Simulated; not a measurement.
## ZnS (F-43m): Si_Zn, q = +1

How does the lattice of ZnS (F-43m) respond to Si_Zn at charge +1, and which states lie at the filling edge? The model is a cell of 54 host atoms with 1 Zn taken out and 1 Si put in.

Main program and level: unnamed code; plane-wave PAW DFT, r2SCAN; relaxation and single points of a defect supercell at fixed charge in a uniform background.

## Step 1: Starting point

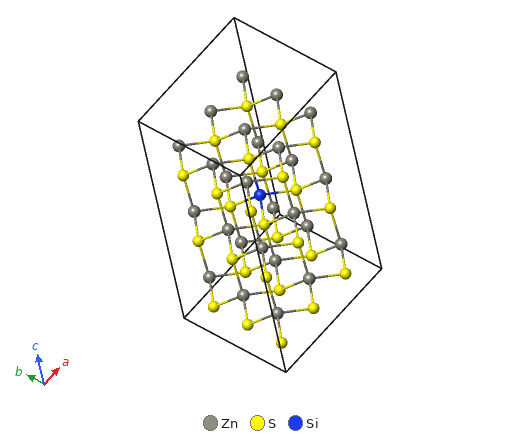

Start, viewed slightly off an axis; zinc grey, sulfur yellow, silicon blue.

The cell holds 54 atoms: 26 Zn, 27 S and 1 Si. Cell: a = 11.435 Å, b = 11.435 Å, c = 11.435 Å, α = 60.0°, β = 60.0°, γ = 60.0°. It derives from ZnS (space group F-43m). Nearest the centre at fractional (0.667, 0.333, 0.667): Si47 at 0.00 Å, S22 at 2.33 Å, S40 at 2.33 Å, S24 at 2.33 Å, S28 at 2.33 Å, Zn11 at 3.81 Å, Zn51 at 3.81 Å, Zn43 at 3.81 Å. The cell carries charge +1.

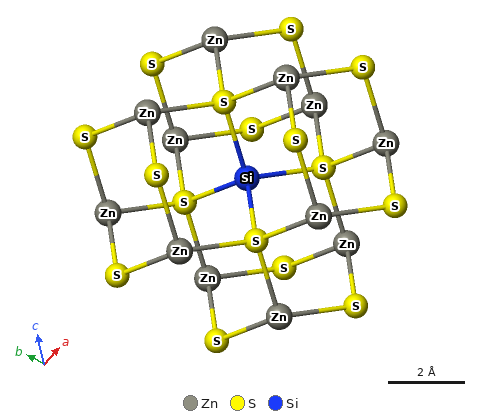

The atoms within 5 Å of the centre.

Coordinates:

```xyz
54
Lattice="0.0000 8.0855 8.0855 8.0855 0.0000 8.0855 8.0855 8.0855 0.0000" Properties=species:S:1:pos:R:3 pbc="T T T"
Zn    0.0000    0.0000    0.0000
S     4.0427    4.0427    4.0427
Zn    2.6952    2.6952    0.0000
S     6.7379    6.7379    4.0427
Zn    5.3903    5.3903    0.0000
S     9.4331    9.4331    4.0427
Zn    2.6952    0.0000    2.6952
S     6.7379    4.0427    6.7379
Zn    5.3903    2.6952    2.6952
S     9.4331    6.7379    6.7379
Zn    8.0855    5.3903    2.6952
S    12.1282    9.4331    6.7379
Zn    5.3903    0.0000    5.3903
S     9.4331    4.0427    9.4331
Zn    8.0855    2.6952    5.3903
S    12.1282    6.7379    9.4331
Zn   10.7806    5.3903    5.3903
S    14.8234    9.4331    9.4331
Zn    0.0000    2.6952    2.6952
S     4.0427    6.7379    6.7379
Zn    2.6952    5.3903    2.6952
S     6.7379    9.4331    6.7379
Zn    5.3903    8.0855    2.6952
S     9.4331   12.1282    6.7379
Zn    2.6952    2.6952    5.3903
S     6.7379    6.7379    9.4331
Zn    5.3903    5.3903    5.3903
S     9.4331    9.4331    9.4331
Zn    8.0855    8.0855    5.3903
S    12.1282   12.1282    9.4331
Zn    5.3903    2.6952    8.0855
S     9.4331    6.7379   12.1282
Zn    8.0855    5.3903    8.0855
S    12.1282    9.4331   12.1282
Zn   10.7806    8.0855    8.0855
S    14.8234   12.1282   12.1282
Zn    0.0000    5.3903    5.3903
S     4.0427    9.4331    9.4331
Zn    2.6952    8.0855    5.3903
S     6.7379   12.1282    9.4331
Zn    5.3903   10.7806    5.3903
S     9.4331   14.8234    9.4331
Zn    2.6952    5.3903    8.0855
S     6.7379    9.4331   12.1282
Zn    5.3903    8.0855    8.0855
S     9.4331   12.1282   12.1282
Si    8.0855   10.7806    8.0855
S    12.1282   14.8234   12.1282
Zn    5.3903    5.3903   10.7806
S     9.4331    9.4331   14.8234
Zn    8.0855    8.0855   10.7806
S    12.1282   12.1282   14.8234
Zn   10.7806   10.7806   10.7806
S    14.8234   14.8234   14.8234
```

Screening for the image-charge correction: ε∞ = 6.09, ε0 = 9.21, computed on the host (DFPT, PBEsol, on the r2SCAN cell), and a cell off the functional's own equilibrium shifts the ionic part.

The cell's shortest repeat is 11.4 Å.

Spin is on, and the cell's moment is fixed at 1 μB.

## Step 2: Relaxation, r2SCAN

Random displacements of about 0.05 Å break the site symmetry at the start, so that the relaxation can reach a distorted minimum if there is one. Forces are taken at one point at (¼, ¼, ¼). The cell holds 1 electron fewer than the neutral one, with a uniform background that keeps it neutral on the whole. The electron count is odd, so at least one spin is unpaired; this run locks the moment at 1 μB.

Input file qp1_M1.relax/input.yaml:

```yaml
crystal:
  lattice:
    - [0.0, 2.69516123, 2.69516123]
    - [2.69516123, 0.0, 2.69516123]
    - [2.69516123, 2.69516123, 0.0]
  atoms:
    - { symbol: Zn, position: [0.0, 0.0, 0.0] }
    - { symbol: S, position: [0.75, 0.75, 0.75] }
  supercell: [3, 3, 3]
  defects: [{ substitution: { at: 46, symbol: Si } }]
total_charge: 1
basis:
  ecutwfc: 500
  xc_grid: 2
hamiltonian:
  xc: r2scan
  pseudopotentials: { kind: paw, paw: { folder: soft_1 } }
kpoints:
  mp_grid: { grid: [1, 1, 1], shift: [0.25, 0.25, 0.25] }
magnetization:
  spin_polarized: true
  initial_magnetization: 1
  spin_locking: { lock_magnetization: hard }
scf:
  occupations: { method: fixed }
  max_iter: 80
output:
  forces: true
  charged_corrections: { epsilon: 6.09, static_epsilon: 9.21 }
relax:
  f_tol: 0.02
  max_steps: 80
  random_displacement: { amplitude: 0.05, seed: 5900 }
checkpoint:
  write: "../qp1_M1.relax.run"
  compress: false
  write_wavefunctions: true
  write_every: 100000
```

Command:

```
> dft run input.yaml --threads 4 --pin off --max-ram 15073MiB --backend cpu --events-out ev --progress --plain --runs-dir out
```

Numbers of over 12 decimals in the logs are rounded to 6 here.

What it wrote:

```text
[... repeated set-up lines and file paths are left out, and long positions are rounded to six places ...]
Warning: This run holds its total moment fixed (magnetization.spin_locking.lock_magnetization: hard) and mixes its density by anderson or broyden (scf.mixing.algorithm, typed or taken by auto). [...]
Engine: dft, x86_64-unknown-linux-gnu
Pseudopotentials: kind: paw
Pseudopotential: Zn, paw, valence charge 12, recommended cutoff 500 eV (meta_gga), soft_1/Zn.paw
Pseudopotential: S, paw, valence charge 6, recommended cutoff 500 eV (meta_gga), soft_1/S.paw
Pseudopotential: Si, paw, valence charge 4, recommended cutoff 500 eV (meta_gga), soft_1/Si.paw
Functional definition: r2SCAN
  parameter k0 = 0.174
  parameter k1 = 0.065
  parameter a1 = 4.9479
  exchange = r2scan_x(k0 = k0, k1 = k1, a1 = a1)
  correlation = r2scan_c
Crystal: 54 atoms, lattice volume = 1057.178 Å³
Basis set: ecut = 500 eV, 26813 PW (Γ), exchange–correlation on 180×180×180 points (8 copies of the dense FFT grid, shifted against one another)
Bands: 293, of which v1, the nominal top of the filled ones, is band 239 counted from 1 (238 counted from 0)
Symmetry: 1 space group operations
k-points: 1
Non-local potential: Zn, projectors of the file, l = 0: 2, l = 1: 2, l = 2: 3, l = 3: 1
Non-local potential: S, projectors of the file, l = 0: 2, l = 1: 2, l = 2: 1
Non-local potential: Si, projectors of the file, l = 0: 2, l = 1: 2, l = 2: 1
PAW form: soft (Blöchl's): semilocal exchange-correlation on the pseudo side does not see the compensation charge
PAW frozen core: Zn, regenerated for the run's functional (the file was generated under x = pbe(κ = 0.804, μ = 0.219515), c = pbe(β = 0.066725))
PAW frozen core: S, regenerated for the run's functional (the file was generated under x = pbe(κ = 0.804, μ = 0.219515), c = pbe(β = 0.066725))
PAW frozen core: Si, regenerated for the run's functional (the file was generated under x = pbe(κ = 0.804, μ = 0.219515), c = pbe(β = 0.066725))
PAW one-centre angular grid: Zn, 590 points (default); XC on 160 Gauss nodes
PAW one-centre angular grid: S, 302 points (default); XC on 160 Gauss nodes
PAW one-centre angular grid: Si, 302 points (default); XC on 160 Gauss nodes
Initial density: superposition of atomic densities (chi_scale 0.1, normalization cell, long waves kept (reshape's long-wave potential 0.16 eV rms))
Starting moments: Σ|m| = 1 μB on 54 of 54 sites
Initial wavefunctions: pseudopotential atomic-orbital guess
Functional: x = r2scan, c = r2scan; τ floored in thin density (d = 2e-4 eV/Å³)
SCF iter   1: F=—  HF=-111622.128228 eV  |F-HF|=—  |Δ(HF+E_count)|=         —  Δρ=3.28e-2 (↑3.03e-2 ↓3.28e-2)  dr2=2.82e1  dr2_τ=1.02e-1  dr2_m=3.32e-2  M=1.000 μB ∫|m|=1.003 μB  β_m=1.20  ethr=3.10e-3  ⟨swp⟩=5.0  Hψ=2142  notcnv=0  defer=98
preconditioner: auto → Resta (q_TF=auto, 2.389 Å⁻¹)  ε∞=5.3  [insulator: Δε(μ)=0.556 eV  Ē_g=12.075 eV  n_scr=258 (ndim 8)  ℏωp=24.9 eV  f_vac=0.000  ε∞_Penn≈5.3]
spin=Collinear: Resta preconditioning applied to the charge; magnetization (m = ρ↑ − ρ↓) channel mixes plain (no charge-response kernel on spin).
SCF iter   2: F=—  HF=-111618.237239 eV  |F-HF|=—  |Δ(HF+E_count)|=    3.89e0  Δρ=1.73e-2 (↑1.73e-2 ↓1.71e-2)  dr2=9.92e0  dr2_τ=1.50e-2  dr2_m=3.56e-3  M=1.000 μB ∫|m|=1.099 μB  β_m=1.20  ethr=3.10e-3  ⟨swp⟩=2.5  Hψ=1071  notcnv=0  defer=100  κ⁻¹=1.0e0(r=1)
SCF iter   3: F=—  HF=-111617.372292 eV  |F-HF|=—  |Δ(HF+E_count)|=   8.65e-1  Δρ=5.98e-3 (↑5.92e-3 ↓5.98e-3)  dr2=1.61e0  dr2_τ=3.54e-3  dr2_m=2.37e-3  M=1.000 μB ∫|m|=1.191 μB  β_m=1.20  ethr=2.08e-3  ⟨swp⟩=3.0  Hψ=1026  notcnv=0  defer=103  κ⁻¹=1.9e-2(r=2)
SCF iter   4: F=—  HF=-111617.322690 eV  |F-HF|=—  |Δ(HF+E_count)|=   4.96e-2  Δρ=2.49e-3 (↑2.19e-3 ↓2.49e-3)  dr2=1.93e-1  dr2_τ=1.18e-3  dr2_m=2.72e-3  M=1.000 μB ∫|m|=1.146 μB  β_m=1.20  ethr=3.38e-4  ⟨swp⟩=3.5  Hψ=1077  notcnv=0  defer=105  κ⁻¹=5.9e-3(r=3)
SCF iter   5: F=—  HF=-111617.372095 eV  |F-HF|=—  |Δ(HF+E_count)|=   4.94e-2  Δρ=1.77e-3 (↑1.77e-3 ↓1.71e-3)  dr2=9.93e-2  dr2_τ=3.20e-4  dr2_m=9.04e-5  M=1.000 μB ∫|m|=1.143 μB  β_m=1.20  ethr=4.05e-5  ⟨swp⟩=3.0  Hψ=493  notcnv=0  defer=105  κ⁻¹=1.6e-3(r=4)
SCF iter   6: F=—  HF=-111617.370765 eV  |F-HF|=—  |Δ(HF+E_count)|=   1.33e-3  Δρ=4.79e-4 (↑4.33e-4 ↓4.79e-4)  dr2=9.18e-3  dr2_τ=5.93e-5  dr2_m=1.05e-4  M=1.000 μB ∫|m|=1.144 μB  β_m=1.20  ethr=2.08e-5  ⟨swp⟩=3.5  Hψ=947  notcnv=0  defer=105  κ⁻¹=2.2e-4(r=5)
SCF iter   7: F=—  HF=-111617.371283 eV  |F-HF|=—  |Δ(HF+E_count)|=   5.18e-4  Δρ=4.07e-4 (↑4.07e-4 ↓3.92e-4)  dr2=4.89e-3  dr2_τ=2.06e-5  dr2_m=5.43e-6  M=1.000 μB ∫|m|=1.143 μB  β_m=1.20  ethr=1.92e-6  ⟨swp⟩=2.0  Hψ=1012  notcnv=0  defer=105  κ⁻¹=4.0e-5(r=6)
SCF iter   8: F=—  HF=-111617.373356 eV  |F-HF|=—  |Δ(HF+E_count)|=   2.07e-3  Δρ=1.46e-4 (↑1.46e-4 ↓1.18e-4)  dr2=5.70e-4  dr2_τ=3.64e-6  dr2_m=9.38e-6  M=1.000 μB ∫|m|=1.146 μB  β_m=1.20  ethr=1.02e-6  ⟨swp⟩=2.0  Hψ=967  notcnv=0  defer=105  κ⁻¹=6.7e-6(r=7)
SCF iter   9: F=—  HF=-111617.373678 eV  |F-HF|=—  |Δ(HF+E_count)|=   3.22e-4  Δρ=1.70e-4 (↑1.63e-4 ↓1.70e-4)  dr2=6.11e-4  dr2_τ=1.40e-6  dr2_m=7.69e-7  M=1.000 μB ∫|m|=1.146 μB  β_m=1.20  ethr=1.19e-7  ⟨swp⟩=2.0  Hψ=949  notcnv=0  defer=105  κ⁻¹=1.9e-6(r=8)
SCF iter  10: F=—  HF=-111617.373582 eV  |F-HF|=—  |Δ(HF+E_count)|=   9.60e-5  Δρ=7.01e-5 (↑7.01e-5 ↓6.98e-5)  dr2=1.34e-4  dr2_τ=3.50e-7  dr2_m=7.36e-7  M=1.000 μB ∫|m|=1.145 μB  β_m=1.20  ethr=1.19e-7  ⟨swp⟩=2.0  Hψ=488  notcnv=0  defer=105  κ⁻¹=2.0e-6(r=8)
SCF iter  11: F=—  HF=-111617.373451 eV  |F-HF|=—  |Δ(HF+E_count)|=   1.31e-4  Δρ=2.11e-5 (↑2.11e-5 ↓2.06e-5)  dr2=9.52e-6  dr2_τ=5.06e-8  dr2_m=1.28e-7  M=1.000 μB ∫|m|=1.145 μB  β_m=1.20  ethr=2.81e-8  ⟨swp⟩=2.0  Hψ=942  notcnv=0  defer=105  κ⁻¹=2.2e-6(r=8)
SCF iter  12: F=—  HF=-111617.373469 eV  |F-HF|=—  |Δ(HF+E_count)|=   1.80e-5  Δρ=1.20e-5 (↑1.18e-5 ↓1.20e-5)  dr2=2.95e-6  dr2_τ=1.96e-8  dr2_m=6.34e-8  M=1.000 μB ∫|m|=1.145 μB  β_m=1.20  ethr=2.00e-9  ⟨swp⟩=4.0  Hψ=1971  notcnv=0  κ⁻¹=1.4e-5(r=8)
SCF iter  13: F=-111617.373478 eV  HF=-111617.373478 eV  |F-HF|=4.14e-7  |Δ(HF+E_count)|=   8.40e-6  Δρ=7.76e-6 (↑7.36e-6 ↓7.76e-6)  dr2=1.33e-6  dr2_τ=4.37e-9  dr2_m=1.31e-8  M=1.000 μB ∫|m|=1.145 μB  ethr=6.18e-10  ⟨swp⟩=4.0  Hψ=1618  notcnv=0
SCF 1 converged in 13 iterations: F = -111617.373478 eV  dr2 = 1.33e-6
  greatest PAW one-centre occupation: 0.984 electrons in one spin orbital (limit 2), on the Zn atom at site 44 (counted from 0), in its partial waves of l = 2
[...]
SCF iter   4: F=—  HF=-111618.267684 eV  |F-HF|=—  |Δ(HF+E_count)|=   3.87e-5  Δρ=2.62e-5 (↑2.03e-5 ↓2.62e-5)  dr2=2.09e-5  dr2_τ=9.42e-8  dr2_m=1.17e-6  M=1.000 μB ∫|m|=1.134 μB  β_m=1.20  ethr=5.70e-8  ⟨swp⟩=3.0  Hψ=957  notcnv=0  defer=101  κ⁻¹=4.4e-3(r=3)
SCF iter   5: F=—  HF=-111618.268333 eV  |F-HF|=—  |Δ(HF+E_count)|=   6.49e-4  Δρ=1.24e-5 (↑1.24e-5 ↓1.19e-5)  dr2=7.36e-6  dr2_τ=2.44e-8  dr2_m=6.32e-8  M=1.000 μB ∫|m|=1.134 μB  β_m=1.20  ethr=4.38e-9  ⟨swp⟩=3.5  Hψ=1174  notcnv=0  defer=100  κ⁻¹=1.3e-3(r=4)
SCF iter   6: F=—  HF=-111618.268334 eV  |F-HF|=—  |Δ(HF+E_count)|=   6.77e-7  Δρ=7.63e-6 (↑6.94e-6 ↓7.63e-6)  dr2=2.71e-6  dr2_τ=1.22e-8  dr2_m=3.06e-8  M=1.000 μB ∫|m|=1.134 μB  β_m=1.20  ethr=1.54e-9  ⟨swp⟩=2.5  Hψ=1162  notcnv=0  defer=100  κ⁻¹=7.5e-4(r=5)
SCF iter   7: F=—  HF=-111618.268334 eV  |F-HF|=—  |Δ(HF+E_count)|=   4.48e-7  Δρ=2.67e-6 (↑2.60e-6 ↓2.67e-6)  dr2=2.93e-7  dr2_τ=1.47e-9  dr2_m=1.20e-8  M=1.000 μB ∫|m|=1.134 μB  β_m=1.20  ethr=5.68e-10  ⟨swp⟩=2.5  Hψ=964  notcnv=0  defer=100  κ⁻¹=7.6e-5(r=6)
SCF iter   8: F=—  HF=-111618.268334 eV  |F-HF|=—  |Δ(HF+E_count)|=   1.52e-7  Δρ=1.75e-6 (↑1.75e-6 ↓1.65e-6)  dr2=1.33e-7  dr2_τ=4.99e-10  dr2_m=1.50e-9  M=1.000 μB ∫|m|=1.134 μB  β_m=1.20  ethr=2.10e-11  ⟨swp⟩=5.0  Hψ=2198  notcnv=0  κ⁻¹=2.4e-5(r=7)
SCF iter   9: F=-111618.268334 eV  HF=-111618.268334 eV  |F-HF|=5.12e-9  |Δ(HF+E_count)|=   5.71e-8  Δρ=7.42e-7 (↑7.42e-7 ↓7.20e-7)  dr2=2.29e-8  dr2_τ=6.61e-11  dr2_m=4.48e-10  M=1.000 μB ∫|m|=1.134 μB  ethr=2.10e-11  ⟨swp⟩=4.5  Hψ=2206  notcnv=0
SCF 8 converged in 9 iterations: F = -111618.268334 eV  dr2 = 2.29e-8
relax step   8: F+E_penalty+E_count = -111618.26833417 eV  Δ(F+E_penalty+E_count) = -1.024e-3 eV  max|allowed force component| = 9.984e-3 eV/Å  Δτ_max = 0.0127 Å  (9 SCF iters, accepted)
NSCF: frozen V_eff on 1 k-points
the band table was solved once a step of the walk had ended and its energy, with any forces and stress, was formed, with the checks that follow a solve (2606 applications of the Hamiltonian). They found nothing against the state; [...]
iter 1 solved again at ethr=4.81e-12 eV; its pass at ethr=3.10e-3 eV (dr2=2.30e-8 eV) is discarded
SCF iter   1: F=—  HF=-111618.268334 eV  |F-HF|=—  |Δ(HF+E_count)|=         —  Δρ=7.42e-7 (↑7.42e-7 ↓7.19e-7)  dr2=2.29e-8  dr2_τ=6.61e-11  dr2_m=4.48e-10  M=1.000 μB ∫|m|=1.134 μB  β_m=1.20  ethr=4.81e-12  ⟨swp⟩=2.0  Hψ=2101  notcnv=0
SCF iter   2: F=-111618.268334 eV  HF=-111618.268334 eV  |F-HF|=4.02e-9  |Δ(HF+E_count)|=   3.25e-9  Δρ=5.56e-7 (↑5.56e-7 ↓5.37e-7)  dr2=1.48e-8  dr2_τ=3.38e-11  dr2_m=3.57e-11  M=1.000 μB ∫|m|=1.134 μB  ethr=4.81e-12  ⟨swp⟩=3.5  Hψ=1509  notcnv=0
SCF 9 converged in 2 iterations: F = -111618.268334 eV  dr2 = 1.48e-8
NSCF: frozen V_eff on 1 k-points
the band table was solved once a step of the walk had ended and its energy, with any forces and stress, was formed, with the checks that follow a solve (1838 applications of the Hamiltonian). They found nothing against the state; [...]
SCF converged after 2 iterations
Stability not checked: this state was not tested for a lower state beside it, because the mixer in use, unlike msr1, does not test its closes by its own steps (another_mixer; see scf.mixing.algorithm and scf.lower_state_search)
Magnetization: 1.0000 μB (239.0000 up, 238.0000 down)
Absolute magnetization: 1.1403 μB (∫|ρ↑−ρ↓|, with the PAW one-centre terms)
Spin contamination: 0.0050 ħ² per cell (⟨S²⟩ above its minimum at these occupations)
Per-site moments (μB) at R_I (Å): [(3.64337581592113e-5, 0.959976), (0.00747619, 0.956679), (-5.94946456185082e-6, 0.956007), [... 51 left out ...]
Free energy (F): -111618.268334 eV
Harris-Foulkes:  -111618.268334 eV  (|F-HF|=4.02e-9)
Internal energy: -111618.268334 eV  (E = F + TS)
E sigma→0 (E₀):  -111618.268334 eV
Fermi energy:    7.376903 (↑ 7.376903, ↓ 5.521339) eV
--- Per-component energies (eV) ---
  E_band       = -35.631505
  E_kinetic    = 6689.444022
  E_local      = -59735.307186  (includes V_loc(G=0)·N_el)
  E_nonlocal   = 22433.858646
  E_hartree    = 22895.802214
  E_xc         = -4130.885269
  E_vxc        = -3780.266300  (∫ρ·V_xc dr)
  E_paw        = -67001.929209  (= ΣΔE_a)
  E_vpaw       = -11617.761852  (= ΣTr[D̂ρ^β])
  E_aug_tail   = 0.001829  (compensation charges beyond the density's cutoff)
  E_vtau       = 182.795652  (kinetic-family band-sum trace: ∫τ·v_τ [+ j·A + Jᵃ·Aᵃ] dr)
  E_ewald      = -32761.465207
  E_core_change = -7.788173  (= ΣΔE_core)
  E_smearing   = -0.000000  (= −TS)
  E_closure    = -0.000000  (closes the sum)
  E_deformation_potential = 11.931048  (in the stress; not in F)
  Σ components = -111618.268334   (vs F -111618.268334, Δ=0.00e0)
--- Forces (eV/Å), atoms counted from 1 ---
  atom   1  Zn     0.00037704     0.00008513     0.00011219
  atom   2  S     -0.00124937     0.00540051    -0.00117052
  [... 8 atoms left out ...]
  atom  11  Zn     0.00289792     0.00004501     0.00077115
  [... 10 atoms left out ...]
  atom  22  S     -0.00436143     0.00369936     0.00031199
  [... 1 atom left out ...]
  atom  24  S      0.00140000     0.00218047    -0.00845719
  atom  25  Zn    -0.00125862    -0.00143139    -0.00076812
  [... 2 atoms left out ...]
  atom  28  S     -0.00434858     0.00337252    -0.00078355
  [... 6 atoms left out ...]
  atom  35  Zn    -0.00053958    -0.00053389     0.00191564
  [... 4 atoms left out ...]
  atom  40  S     -0.00450549    -0.00426010    -0.00061623
  [... 2 atoms left out ...]
  atom  43  Zn    -0.00005133    -0.00166213     0.00043324
  [... 3 atoms left out ...]
  atom  47  Si     0.00505266    -0.00373647     0.00998444
  [... 5 atoms left out ...]
  atom  53  Zn    -0.00250253    -0.00365893    -0.00133373
  [... 1 atom left out ...]
  max |Σ_I F_I| component: 5.37e-4 eV/Å
--- Charged-cell corrections in eV (Makov–Payne, q = +1.000 e, ε = 9.210) ---
  F (periodic)     = -111618.268334  (uncorrected; the corrections below are reported, never added to it)
  E_corr1          = +0.221642  (monopole, q²α_M/2εL)
  F Makov-Payne    = -111618.046692  (F + E_corr1; no measured alignment; for a localised charge, not one spread in a band: unchecked)
  no potential alignment in this run, which stands beside a crystal: run the host's input off dft write-host-input, and read the two finished runs by dft place-levels (neither reads a slab, a wire or a sheet, whose cell leaves a vacuum)
--- Band table (eV) ---
  k-point 0 ↑: bands = ["-8.5018", "-7.8828", "-7.6609", "-7.6571", [... 285 left out ...] "12.7954", "12.7975", "12.7981", "12.8917"]
  k-point 0 ↓: bands = ["-8.3659", "-7.8598", "-7.6191", "-7.5412", [... 285 left out ...] "12.8098", "12.8104", "12.8109", "12.9108"]
--- Relaxed structure (8 steps of the walk, 6 accepted, 0 SCFs on fresh bases) ---
  F+E_penalty+E_count = -111618.26833417 eV   max|allowed force component| = 9.984e-3 eV/Å
  atoms:
    - { symbol: Zn, position: [-0.000306, -0.001913, -0.000305] }
    - { symbol: S, position: [0.251343, 0.249652, 0.251315] }
    [... 8 atoms left out ...]
    - { symbol: Zn, position: [0.002275, 0.333301, 0.666337] }
    [... 10 atoms left out ...]
    - { symbol: S, position: [0.593108, 0.260148, 0.593027] }
    [... 1 atom left out ...]
    - { symbol: S, position: [0.580181, 0.247179, 0.918335] }
    - { symbol: Zn, position: [0.325526, 0.334184, 0.003091] }
    [... 2 atoms left out ...]
    - { symbol: S, position: [0.579727, 0.585956, 0.580020] }
    [... 6 atoms left out ...]
    - { symbol: Zn, position: [0.325311, 0.670236, 0.667202] }
    [... 4 atoms left out ...]
    - { symbol: S, position: [0.918627, 0.246933, 0.580216] }
    [... 2 atoms left out ...]
    - { symbol: Zn, position: [0.666400, 0.333410, 0.002168] }
    [... 3 atoms left out ...]
    - { symbol: Si, position: [0.673038, 0.340220, 0.673079] }
    [... 5 atoms left out ...]
    - { symbol: Zn, position: [0.666237, 0.669350, 0.666337] }
    [... 1 atom left out ...]
```

It took 11 min on 4 threads of Intel Xeon Platinum 8259CL at 2.50GHz (Skylake/Cascade Lake), shared host; peak memory 4.9 GiB; 42 min of CPU time.

(Continued in part 2 of 2.)

[Logs are printed without paths, hosts, clocks, repeated set-up lines and the standing remarks that a program may print on its own settings, such as how far it seeks lower states.]

[Hosts, paths, dates, database ids (printed as entryN), source tags and the programs' standing remarks are cut or masked in the printed files.]

[A defect's name tells the site on which it was built; relaxed atoms can leave that site.]

[For some hosts the program warned that the k-mesh of the response run may be too coarse for force constants and the static dielectric constant; such warnings are not shown here.]
